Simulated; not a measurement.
# Charge state −2 of O_i (6-fold void) in ZrO2 (P2_1/c), part 2 of 2

One charge state (−2) of a self-interstitial in ZrO2 (P2_1/c), run in a cell of 96 host atoms with 1 O put in.

Plane-wave PAW DFT, r2SCAN; relaxation and single points of a defect supercell at fixed charge in a uniform background.

So far: Set-up; Relaxation, r2SCAN.

## (2) Relaxation, r2SCAN (continued)

Level of this step: plane-wave PAW DFT, r2SCAN; relaxation of all atoms of a defect supercell at fixed charge in a uniform background; PAW set soft_1.

Relaxation path:

```
step  energy less that of the first step (eV)  largest force component (eV/Å)
   1                                   0.0000                          4.4911
   2                                  -5.2546                          2.3689
   3                                  -6.8558                          1.0951
   4                                  -7.6759                          0.8625
   5                                  -8.2595                          0.6875
   6                                  -8.5226                          0.1892
   7                                  -8.5423                          0.0705
   8                                  -8.5436                          0.0601
   9                                  -8.5450                          0.0090
  10                                  -8.5450                          0.0090
```

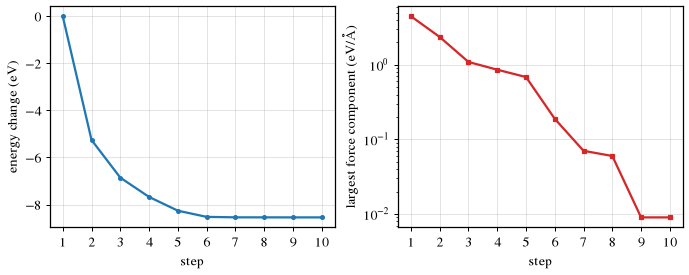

Energy and largest force along the relaxation.

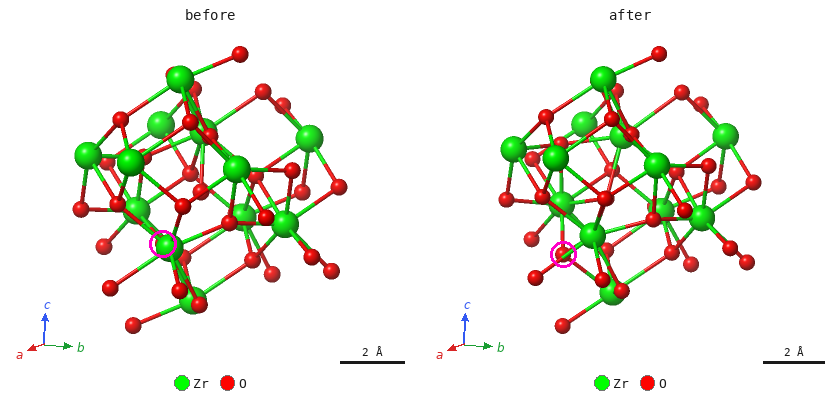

Before and after: the atoms that start within 5 Å of the centre. O36, which moves most, is ringed if it is among them.

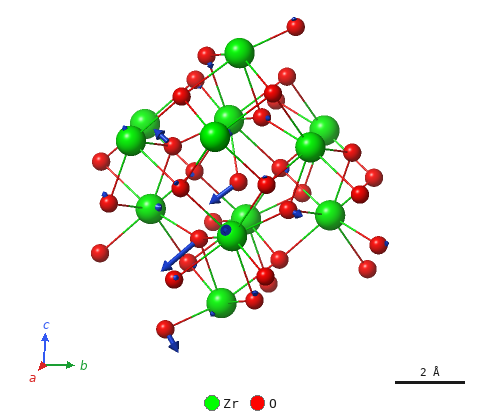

Displacements in the relaxation from the typed sites near the centre, exaggerated, the mean shift taken out; the longest in the cell stands for 1.00 Å.

The atoms that moved most (Å, from the sites as typed, ahead of the random displacement, the mean shift of all atoms taken out):

```
atom      dx      dy      dz  length
 O36   0.365  -0.689  -0.621   0.997
 O97   0.155  -0.504  -0.401   0.663
 O47   0.119   0.237  -0.372   0.456
 O35  -0.149  -0.334   0.259   0.448
Zr52  -0.317  -0.145   0.076   0.357
 O54   0.124   0.211  -0.068   0.254
Zr25   0.144   0.001  -0.174   0.226
Zr87  -0.124   0.113   0.063   0.179
```

The largest force component ends at 0.0090 eV/Å, within the tolerance of 0.02 eV/Å. The energy fell by 8.54 eV, counted from the randomly displaced start.

Neighbours of O97 at the end:

```
atom  distance (Å)
Zr52         2.077
Zr26         2.129
Zr25         2.194
 O36         2.369
 O35         2.419
 O54         2.544
  O9         2.610
 O32         2.617
```

## (3) Single point on the relaxed structure

Defect states can disperse in a cell of this size, so the energy is taken again at a 2×2×2 shifted mesh, on the relaxed structure. This run also reports how far each state near the gap is spread.

The sampling is now a 2×2×2 shifted mesh.

The input, qm2.point/input.yaml:

```yaml
crystal:
  checkpoint: "../qm2.relax.run"
  host: checkpoint
total_charge: -2
basis:
  ecutwfc: 500
  xc_grid: 2
hamiltonian:
  xc: r2scan
  pseudopotentials: { kind: paw, paw: { folder: soft_1 } }
kpoints:
  mp_grid: { grid: [2, 2, 2], shift: [0.5, 0.5, 0.5] }
scf:
  occupations: { method: fermi_dirac, width: 0.01 }
  max_iter: 80
output:
  forces: true
  eigenvalues: true
  charged_corrections:
    epsilon: [[5.41, 0.0, 0.17], [0.0, 5.46, 0.0], [0.17, 0.0, 5.06]]
    static_epsilon: [[24.57, 0.0, 1.56], [0.0, 22.75, 0.0], [1.56, 0.0, 17.9]]
    defect_position: [0.435378, 0.017799, 0.233722]
  eigenstates: { localisation: true }
  populations: true
checkpoint:
  read: "../qm2.relax.run"
  write: "../qm2.point.run"
  compress: false
  write_wavefunctions: false
  write_every: 100000
```

The run is started by

```
$ dft run input.yaml --threads 6 --pin off --max-ram 37683MiB --backend cuda --events-out ev --progress --plain --runs-dir out
```

Numbers of over 12 decimals in the logs are rounded to 6 here.

The log of the run:

```text
[...]
crystal.checkpoint: the structure is that of <dir>, a `relax` run, at its step 10: its result, under r2scan at a charge of -2 e; 97 atoms read, 0 with a starting moment; crystal.structure_sha256 for this input is
[...]
GPU FFT provider: cuFFT
GPU libraries: cuBLAS 13.8.2, cuFFT 12.4.0, cuSOLVER 12.3.4
Crystal: 97 atoms, lattice volume = 1132.759 Å³
Basis set: ecut = 500 eV, 28759 PW (Γ), exchange–correlation on 160×160×160 points (8 copies of the dense FFT grid, shifted against one another)
Bands: 485, of which v1, the nominal top of the filled ones, is band 388 counted from 1 (387 counted from 0)
Symmetry: 1 space group operations
[...]
k-points: 4 of 8 (time reversal used)
[...]
GPU buffer pool allocated for 512000 grid points (all kernels)
[...]
SCF iter   4: F=-171365.618111 eV  HF=-171365.618111 eV  |F-HF|=7.36e-9  |Δ(HF+E_count)|=   3.17e-8  Δρ=1.70e-6  dr2=2.20e-8  dr2_τ=2.67e-9  ethr=1.29e-11  ⟨swp⟩=5.8  Hψ=6955  notcnv=0
SCF 1 converged in 4 iterations: F = -171365.618111 eV  dr2 = 2.20e-8
[...]
SCF converged after 4 iterations
Free energy (F): -171365.618111 eV
[...]
Internal energy: -171365.618111 eV  (E = F + TS)
E sigma→0 (E₀):  -171365.618111 eV
Fermi energy:    12.450115 eV
[...]
--- Forces (eV/Å), atoms counted from 1 ---
  atom   1  Zr    -0.00661007     0.00285083    -0.00132135
  atom   2  Zr    -0.01064196     0.00008333     0.00262654
  [... 6 atoms left out ...]
  atom   9  O      0.00311455    -0.00004574    -0.00442454
  [... 15 atoms left out ...]
  atom  25  Zr    -0.00245335     0.00223367     0.00163553
  atom  26  Zr    -0.00148772     0.00192855    -0.00251636
  [... 5 atoms left out ...]
  atom  32  O      0.00341521    -0.00342000     0.00713918
  [... 2 atoms left out ...]
  atom  35  O     -0.00152762    -0.00163276     0.00118179
  [... 16 atoms left out ...]
  atom  52  Zr     0.00304250    -0.00318054    -0.00236199
  atom  53  O     -0.00143849     0.00422963     0.00083610
  atom  54  O      0.00457750     0.00124730    -0.00197176
  [... 42 atoms left out ...]
  atom  97  O      0.00064318    -0.00346183     0.00091127
  max |Σ_I F_I| component: 1.93e-3 eV/Å
[...]
F Makov-Payne    = n/a  (the rows are of the electrons' constant alone; dft place-levels tells what screens the charge)
[...]
--- Band table (eV) ---
[...]
[... further k-points left out ...]
--- Löwdin populations: 97 sites ---
  site symbol       q [e]
     0     Zr     10.4594
     1     Zr     10.4591
  [... 6 atoms left out ...]
     8      O      6.7380
  [... 15 atoms left out ...]
    24     Zr     10.4842
    25     Zr     10.4860
  [... 5 atoms left out ...]
    31      O      6.7533
  [... 2 atoms left out ...]
    34      O      6.7016
  [... 16 atoms left out ...]
    51     Zr     10.4672
    52      O      6.7016
    53      O      6.7048
  [... 42 atoms left out ...]
    96      O      6.7086
  spilling = 0.004239 (of n_electrons = 776.000000)
```

Elapsed: 12 s, on 1 × NVIDIA H100 80GB HBM3 with 6 threads of AMD EPYC 7R13 (Zen 3), shared host; peak memory 3.1 GiB.

Under r2SCAN at a 2×2×2 shifted mesh the largest force component on this structure is 0.01 eV/Å.

States next to the filling edge at the first k-point, on the run's own zero (eigenstates.tsv). The participation number counts the atoms that a state is spread over, of 97; bands count from 0.

```
spin  band  energy (eV)  occupation  participation  largest share on  share
both   382        9.809        2.00           49.0                O6   0.04
both   383        9.880        2.00           22.2               O36   0.11
both   384        9.921        2.00           20.6               O48   0.11
both   385       10.032        2.00           20.5               O60   0.08
both   386       10.354        2.00            6.4               O36   0.27
both   387       10.508        2.00            6.2               O97   0.33
both   388       14.406        0.00           54.3              Zr62   0.04
both   389       14.513        0.00           57.4              Zr63   0.04
both   390       14.570        0.00           48.1              Zr37   0.07
both   391       14.637        0.00           41.1              Zr39   0.08
both   392       14.737        0.00           54.6              Zr74   0.04
```

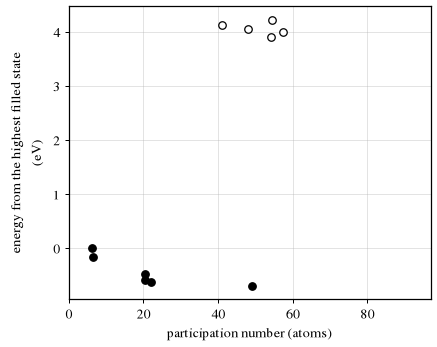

States next to the filling edge at the first k-point: energy against spread. Filled marks are occupied, open marks empty.

Under r2SCAN at the first k-point of a 2×2×2 shifted mesh, the highest filled state is spread over 6 of 97 atoms, and the lowest empty one, 3.90 eV above it, is spread over 54 of 97 atoms.

Valence electrons by atom (Löwdin), nearest atoms first, with the excess over far atoms of the same element, which can also hold differences between inequivalent host sites (the log counts sites from 0):

```
atom  distance from the centre (Å)  electrons  excess
 O97                          0.66      6.709  -0.028
Zr25                          1.81     10.484   0.018
  O9                          2.11      6.738   0.001
 O53                          2.25      6.702  -0.035
 O54                          2.28      6.705  -0.032
Zr52                          2.37     10.467   0.001
 O35                          2.59      6.702  -0.035
Zr26                          2.68     10.486   0.020
```

From the caveats of place-levels on the r2SCAN run of this state at a 2×2×2 shifted mesh, each cut to its opening words:

- charge −2: it parts from the run at its places by a charge that spreads by about 3 Å along one vector (1.8 Å or more is wide), by its potential at epsilon [[5.41, 0, [...]
- charge −2: its alignment with the host at atomic sites is doubtful: the mean over the far sites moves by -0.0554 eV from their farther parts to their nearer, more than [...]
- charge −2: its displacements don't fall off away from the defect: farther atoms stand 0.037 Å off the host's places

## (4) Summary of results

```json
{"charge": "−2", "total moment": "none, the run has no spin polarisation", "energy gained in the first finished relaxation of this state as set up": "8.54 eV, from the start as set up", "largest displacement from the places given at the start": "1.00 Å", "neighbours of O97": "Zr 2.08, Zr 2.13, Zr 2.19, O 2.37, O 2.42, O 2.54 Å", "highest filled state at the first k-point": "spread over 6 of 97 atoms", "lowest empty state at the first k-point": "3.90 eV above it, spread over 54 of 97 atoms"}
```

In words: At charge −2 the cell relaxes by 8.54 eV from its start (a figure that depends in part on that start) in its first finished relaxation; after the last one (r2SCAN) atoms stand up to 1.00 Å from the places given at the start; at the first k-point the highest filled state is spread over 6 of 97 atoms and the lowest empty one lies 3.90 eV above it. place-levels (r2SCAN) holds charge −2 at 0 μB (lowest) and 2 μB (3.17 eV over the lowest), and puts (−1/−2) at 1.24 eV (no change of the lowest state) above the valence top, with a gap of 4.16 eV. The energy fell by 8.545 eV from the randomly displaced start; against the sites as typed, O36 ends farthest off, by 1.00 Å, once the mean shift is taken out. O97 ends 0.66 Å from where it was put, so the defect's name tells the start alone. Against a neutral run at the same places, place-levels reads the difference in charge as wide (3.01 Å where it is widest against the cell, wide from 1.76 Å); the carrier so read can be that of either run. What this leaves open: r2SCAN makes the gap too small and tends to spread out bound carriers.

[Logs are printed without paths, hosts, clocks, repeated set-up lines and the standing remarks that a program may print on its own settings, such as how far it seeks lower states.]

[Hosts, paths, dates, database ids (printed as entryN), source tags and the programs' standing remarks are cut or masked in the printed files.]

[A defect's name tells the site on which it was built; relaxed atoms can leave that site.]

[For some hosts the program warned that the k-mesh of the response run may be too coarse for force constants and the static dielectric constant; such warnings are not shown here.]
